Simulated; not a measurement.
# GaH₅N₂S: single points with varied inputs

How do the results and run time of GaH₅N₂S respond when the settings are drawn wide?

Program: an electronic-structure code, Gaussian basis. Level of theory: the settings change from run to run. These are calculated values, not measurements.

**1. The relaxed structure**

An earlier PBE0-D4 in a triple-zeta def2 set relaxation fixed the geometry.

SMILES `[NH2][Ga]([NH2])[SH]`, 9 atoms, charge 0, spin multiplicity 1.

Atoms are counted from 1 here; the program's logs count them from 0.

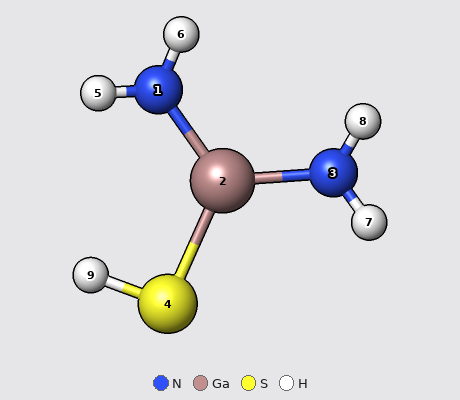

The structure; nitrogen blue, gallium pink, sulfur yellow, hydrogen white; atoms are numbered from 1 in the order of the file.

**2. B3LYP5/ANO-RCC-VTZP**

Set apart from the defaults: charge +1, multiplicity 2, atoms shaken by 0.03 Å.

Input file in.yaml:

```yaml
crystal:
  periodic: [false, false, false]
  atoms:
    - {symbol: N, position_ang: [0.382074, 0.567149, -1.444040]}
    - {symbol: Ga, position_ang: [-0.132016, 0.011093, 0.192925]}
    - {symbol: N, position_ang: [0.614243, -1.520520, 0.900628]}
    - {symbol: S, position_ang: [-1.738994, 0.921687, 1.258098]}
    - {symbol: H, position_ang: [0.145369, 1.517124, -1.774933]}
    - {symbol: H, position_ang: [1.188116, 0.273380, -1.881325]}
    - {symbol: H, position_ang: [0.365585, -1.796312, 1.840880]}
    - {symbol: H, position_ang: [1.431585, -1.906974, 0.596908]}
    - {symbol: H, position_ang: [-2.064021, 1.782900, 0.360125]}
basis:
  gaussian: {orbitals: ANO-RCC-VTZP}
total_charge: 1
magnetization: {spin_polarized: true, initial_magnetization: 1}
hamiltonian: {xc: {name: B3LYP5}}
```

Run with:

```bash
$ dft run in.yaml --threads 4 --pin off --events-out ev --progress --plain --max-ram 10444MiB
```

Standard output:

```text
Functional definition: B3LYP5
  name "B3LYP5"
  cite "Stephens, Devlin, Chabalowski & Frisch, J. Phys. Chem. 98, 11623 (1994) doi:10.1021/j100096a001"
  cite "Becke, Phys. Rev. A 38, 3098 (1988) doi:10.1103/PhysRevA.38.3098"
  cite "Lee, Yang & Parr, Phys. Rev. B 37, 785 (1988) doi:10.1103/PhysRevB.37.785"
  cite "Vosko, Wilk & Nusair, Can. J. Phys. 58, 1200 (1980) doi:10.1139/p80-159"
  parameter a0 = 0.2
  parameter ax = 0.72
  parameter ac = 0.81
  exchange = (1 - a0 - ax)*slater_x + ax*b88_x + a0*exact_x
  correlation = (1 - ac)*vwn5_c + ac*lyp_c
1621 factors; their error is unknown
mean field evaluation 1: about -66785.2019 eV, gradient 8.7e1 eV
mean field evaluation 2: about -66643.0534 eV, gradient 1.6e2 eV
mean field evaluation 4: about -66809.8261 eV, gradient 2.7e1 eV
mean field evaluation 8: about -66813.9797 eV, gradient 3.6e0 eV
mean field evaluation 16: about -66813.9048 eV, gradient 5.1e0 eV
mean field evaluation 32: about -66814.3377 eV, gradient 7.4e-2 eV
mean field -66814.35153424 eV, -2455.3821304892 hartree, gradient 1.4e-5 eV, S^2 0.765841; 3 other end points of the search recorded, 0 dependent functions left out
reference -66814.35182341 eV, -2455.3821411160 hartree; 33, 32 occupied and 174, 175 virtual orbitals, 1621 factors
Total energy: -66814.35182341 eV, -2455.3821411160 hartree
Relativity: scalar
```

Wall time 47 s (4 threads of Arm Neoverse V2, shared host); peak memory 1.3 GiB.

⟨S²⟩ 0.766.

**3. PBEsol/aug-cc-pVTZ**

Options: atoms shaken by 0.15 Å, finite nuclei, D3(BJ) dispersion.

Input file in.yaml:

```yaml
crystal:
  periodic: [false, false, false]
  atoms:
    - {symbol: N, position_ang: [0.334056, 0.569681, -1.473162]}
    - {symbol: Ga, position_ang: [-0.201268, 0.028213, 0.129353]}
    - {symbol: N, position_ang: [0.573665, -1.443793, 0.816952]}
    - {symbol: S, position_ang: [-1.617220, 0.976753, 1.026594]}
    - {symbol: H, position_ang: [0.038949, 1.476611, -1.683837]}
    - {symbol: H, position_ang: [1.232856, 0.073162, -2.058699]}
    - {symbol: H, position_ang: [0.474483, -1.838027, 2.008103]}
    - {symbol: H, position_ang: [1.226628, -1.890954, 0.715574]}
    - {symbol: H, position_ang: [-1.992465, 1.938037, 0.266092]}
basis:
  gaussian: {orbitals: aug-cc-pVTZ, nuclear_model: gaussian}
hamiltonian: {xc: {name: PBEsol}, dispersion: d3bj}
```

Same command.

Standard output:

```text
Functional definition: PBEsol
  name "PBEsol"
  cite "Perdew et al., Phys. Rev. Lett. 100, 136406 (2008) doi:10.1103/PhysRevLett.100.136406"
  cite "Perdew, Burke & Ernzerhof, Phys. Rev. Lett. 77, 3865 (1996) doi:10.1103/PhysRevLett.77.3865"
  parent pbesol
  exchange = pbesol_x
  correlation = pbesol_c
1504 factors; their error is unknown
mean field evaluation 1: about -66165.4293 eV, gradient 1.2e2 eV
mean field evaluation 2: about -66032.3870 eV, gradient 2.1e2 eV
mean field evaluation 4: about -66189.3184 eV, gradient 3.2e1 eV
mean field evaluation 8: about -66191.3064 eV, gradient 6.6e-1 eV
mean field evaluation 16: about -66191.2550 eV, gradient 1.6e-3 eV
mean field -66191.25500446 eV, -2432.4837553699 hartree, gradient 7.7e-5 eV, S^2 0.000000; 0 other end points of the search recorded, 0 dependent functions left out
reference -66191.25506981 eV, -2432.4837577712 hartree; 33, 33 occupied and 283, 283 virtual orbitals, 1504 factors
Total energy: -66191.33333909 eV, -2432.4866341145 hartree
```

It took 4.1 s on 4 threads of Arm Neoverse V2, shared host; peak memory 0.53 GiB.

**4. r2SCAN0/6-31G***

Options: multiplicity 3, the search for lower states set to full.

Input file in.yaml:

```yaml
crystal:
  periodic: [false, false, false]
  atoms:
    - {symbol: N, position_ang: [0.347236, 0.587677, -1.456444]}
    - {symbol: Ga, position_ang: [-0.149335, -0.015659, 0.185087]}
    - {symbol: N, position_ang: [0.588321, -1.512786, 0.898198]}
    - {symbol: S, position_ang: [-1.810345, 0.937580, 1.276752]}
    - {symbol: H, position_ang: [0.098709, 1.512019, -1.765503]}
    - {symbol: H, position_ang: [1.204483, 0.281318, -1.885800]}
    - {symbol: H, position_ang: [0.396107, -1.788331, 1.846075]}
    - {symbol: H, position_ang: [1.472514, -1.874080, 0.583304]}
    - {symbol: H, position_ang: [-2.059090, 1.825861, 0.301132]}
basis:
  gaussian: {orbitals: "6-31G*"}
magnetization: {spin_polarized: true, initial_magnetization: 2}
hamiltonian: {xc: {name: r2SCAN0}}
scf: {lower_state_search: full}
output: {forces: true}
```

Launched as before.

Standard output:

```text
Functional definition: r2SCAN0
  name "r2SCAN0"
  cite "Bursch, Neugebauer, Ehlert & Grimme, J. Chem. Phys. 156, 134105 (2022) doi:10.1063/5.0086040"
  cite "Furness, Kaplan, Ning, Perdew & Sun, J. Phys. Chem. Lett. 11, 8208 (2020) doi:10.1021/acs.jpclett.0c02405"
  cite "Furness, Kaplan, Ning, Perdew & Sun, J. Phys. Chem. Lett. 11, 9248 (2020) doi:10.1021/acs.jpclett.0c03077"
  parent r2scan
  parameter a = 0.25
  parameter k0 = 0.174
  parameter k1 = 0.065
  parameter a1 = 4.9479
  exchange = (1 - a)*r2scan_x(k0 = k0, k1 = k1, a1 = a1) + a*exact_x
  correlation = r2scan_c
909 factors; integrals over basis functions are off by at most 6.4e-4 eV
mean field evaluation 1: about -66245.9818 eV, gradient 5.5e1 eV
mean field evaluation 2: about -66246.1132 eV, gradient 5.5e1 eV
mean field evaluation 4: about -66255.6243 eV, gradient 1.9e1 eV
mean field evaluation 8: about -66259.1451 eV, gradient 6.4e0 eV
mean field evaluation 16: about -66259.4694 eV, gradient 1.9e-1 eV
mean field evaluation 32: about -66259.4876 eV, gradient 2.0e-5 eV
mean field evaluation 64: about -66258.2613 eV, gradient 8.4e0 eV
mean field evaluation 96: about -66233.8256 eV, gradient 2.7e1 eV
mean field evaluation 128: about -66259.4858 eV, gradient 1.2e-1 eV
mean field evaluation 160: about -66258.6057 eV, gradient 9.8e0 eV
mean field evaluation 192: about -66259.4743 eV, gradient 8.4e-5 eV
mean field evaluation 224: about -66259.4876 eV, gradient 3.8e-2 eV
mean field evaluation 256: about -66259.1728 eV, gradient 3.0e0 eV
mean field evaluation 288: about -66259.4743 eV, gradient 3.5e-5 eV
mean field evaluation 320: about -66259.4743 eV, gradient 6.1e-3 eV
mean field -66259.48762442 eV, -2434.9912579036 hartree, gradient 7.5e-6 eV, S^2 2.014656; 14 other end points of the search recorded, 0 dependent functions left out
the calculation of the forces begins
reference -66259.48764121 eV, -2434.9912585206 hartree; 34, 32 occupied and 60, 62 virtual orbitals, 909 factors
Total energy: -66259.48764121 eV, -2434.9912585206 hartree
Atom 0 at     0.347236     0.587677    -1.456444 Å, force     0.330807     0.285876    -2.131913 eV/Å
Atom 1 at    -0.149335    -0.015659     0.185087 Å, force     0.056391     0.339052     2.915588 eV/Å
Atom 2 at     0.588321    -1.512786     0.898198 Å, force    -0.066236    -0.896861    -0.070183 eV/Å
Atom 3 at    -1.810345     0.937580     1.276752 Å, force    -0.960273     0.017533     0.261923 eV/Å
Atom 4 at     0.098709     1.512019    -1.765503 Å, force    -0.435932     0.993643    -0.496162 eV/Å
Atom 5 at     1.204483     0.281318    -1.885800 Å, force     0.912604    -0.520214    -0.707612 eV/Å
Atom 6 at     0.396107    -1.788331     1.846075 Å, force    -0.052146    -0.120589     0.303451 eV/Å
Atom 7 at     1.472514    -1.874080     0.583304 Å, force     0.162005    -0.067584    -0.106612 eV/Å
Atom 8 at    -2.059090     1.825861     0.301132 Å, force     0.052780    -0.030858     0.031521 eV/Å
Dipole moment:     0.357199    -0.183235    -0.664348 e Å
```

It took 43 s on 4 threads of Arm Neoverse V2, shared host; peak memory 0.48 GiB.

Largest force 2.936 eV/Å, dipole 3.73 D, ⟨S²⟩ 2.015.

**5. r2SCAN0/aug-cc-pVDZ**

in.yaml, as its differences from that of step 4:

```diff
@@ -13,6 +13,3 @@
 basis:
-  gaussian: {orbitals: "6-31G*"}
-magnetization: {spin_polarized: true, initial_magnetization: 2}
+  gaussian: {orbitals: aug-cc-pVDZ}
 hamiltonian: {xc: {name: r2SCAN0}}
-scf: {lower_state_search: full}
-output: {forces: true}
```

Same command.

Standard output:

```text
Functional definition: r2SCAN0
  name "r2SCAN0"
  cite "Bursch, Neugebauer, Ehlert & Grimme, J. Chem. Phys. 156, 134105 (2022) doi:10.1063/5.0086040"
  cite "Furness, Kaplan, Ning, Perdew & Sun, J. Phys. Chem. Lett. 11, 8208 (2020) doi:10.1021/acs.jpclett.0c02405"
  cite "Furness, Kaplan, Ning, Perdew & Sun, J. Phys. Chem. Lett. 11, 9248 (2020) doi:10.1021/acs.jpclett.0c03077"
  parent r2scan
  parameter a = 0.25
  parameter k0 = 0.174
  parameter k1 = 0.065
  parameter a1 = 4.9479
  exchange = (1 - a)*r2scan_x(k0 = k0, k1 = k1, a1 = a1) + a*exact_x
  correlation = r2scan_c
1666 factors; their error is unknown
mean field evaluation 1: about -66259.1640 eV, gradient 8.2e1 eV
mean field evaluation 2: about -66241.3903 eV, gradient 1.1e2 eV
mean field evaluation 4: about -66272.5860 eV, gradient 4.2e0 eV
mean field evaluation 8: about -66272.6304 eV, gradient 8.7e-2 eV
mean field evaluation 16: about -66272.9774 eV, gradient 2.2e-5 eV
mean field -66272.97735532 eV, -2435.4869963705 hartree, gradient 2.3e-5 eV, S^2 0.000000; 0 other end points of the search recorded, 0 dependent functions left out
reference -66272.97737517 eV, -2435.4869970999 hartree; 33, 33 occupied and 121, 121 virtual orbitals, 1666 factors
Total energy: -66272.97737517 eV, -2435.4869970999 hartree
```

Run time: 4.4 s. Hardware: 4 threads of Arm Neoverse V2, shared host.

**6. wB97M-V/def2-mTZVPP**

This run has multiplicity 3.

in.yaml, as its differences from that of step 5:

```diff
@@ -13,3 +13,4 @@
 basis:
-  gaussian: {orbitals: aug-cc-pVDZ}
-hamiltonian: {xc: {name: r2SCAN0}}
+  gaussian: {orbitals: def2-mTZVPP}
+magnetization: {spin_polarized: true, initial_magnetization: 2}
+hamiltonian: {xc: {name: wB97M-V}}
```

Same command.

Standard output:

```text
Functional definition: wB97M-V
  name "wB97M-V"
  cite "Mardirossian & Head-Gordon, J. Chem. Phys. 144, 214110 (2016) doi:10.1063/1.4952647"
  cite "Becke, J. Chem. Phys. 107, 8554 (1997) doi:10.1063/1.475007"
  cite "Vydrov & Van Voorhis, J. Chem. Phys. 133, 244103 (2010) doi:10.1063/1.3521275"
  # Of w^i u^j: cxij and so on, Table III.
  parameter omega = 0.3/bohr
  parameter cx = 0.15
  parameter cx01 = 1.007
  parameter cx10 = 0.259
  parameter css00 = 0.443
  parameter css04 = -1.437
  parameter css10 = -4.535
  parameter css20 = -3.390
  parameter css43 = 4.278
  parameter cos00 = 1.000
  parameter cos10 = 1.358
  parameter cos20 = 2.924
  parameter cos21 = -8.812
  parameter cos60 = -1.390
  parameter cos61 = 9.142
  parameter b = 6.0
  parameter c = 0.01
  gx(w, u) = 1 - cx + cx01*u + cx10*w
  gss(w, u) = css00 + css04*u^4 + css10*w + css20*w^2 + css43*w^4*u^3
  gos(w, u) = cos00 + cos10*w + (cos20 + cos21*u)*w^2 + (cos60 + cos61*u)*w^6
  exchange = spin_sum(e_x_unif_sr(omega)*gx(b97_w, b97_u_x)) + cx*exact_x_sr(omega) + exact_x_lr(omega)
  correlation = spin_sum(e_c_pw_mod_same_spin*gss(b97_w, b97_u_same))
      + integral(e_c_pw_mod_opposite_spin*gos(b97_w_opposite, b97_u_opposite)) + vv10(b, c)
1243 factors; integrals over basis functions are off by at most 1.1e-3 eV
310 factors; integrals over basis functions are off by at most 5.8e-6 eV
mean field evaluation 1: about -66256.5524 eV, gradient 5.3e1 eV
mean field evaluation 2: about -66242.2722 eV, gradient 7.4e1 eV
mean field evaluation 4: about -66267.6748 eV, gradient 3.5e0 eV
mean field evaluation 8: about -66267.8159 eV, gradient 3.8e-1 eV
mean field evaluation 16: about -66267.8287 eV, gradient 5.1e-2 eV
mean field evaluation 32: about -66267.8295 eV, gradient 5.2e-3 eV
mean field evaluation 64: about -66267.8295 eV, gradient 1.3e-5 eV
mean field evaluation 96: about -66268.0129 eV, gradient 3.9e-5 eV
mean field evaluation 128: about -66267.8379 eV, gradient 1.4e0 eV
mean field -66268.01294619 eV, -2435.3045577001 hartree, gradient 2.1e-6 eV, S^2 2.007891; 12 other end points of the search recorded, 0 dependent functions left out
reference -66268.01298805 eV, -2435.3045592383 hartree; 34, 32 occupied and 102, 104 virtual orbitals, 1243 factors
Total energy: -66268.01298805 eV, -2435.3045592383 hartree
```

It took 79 s on 4 threads of Arm Neoverse V2, shared host; peak memory 0.7 GiB.

⟨S²⟩ 2.008.

(Part 1 of 2 ends here.)
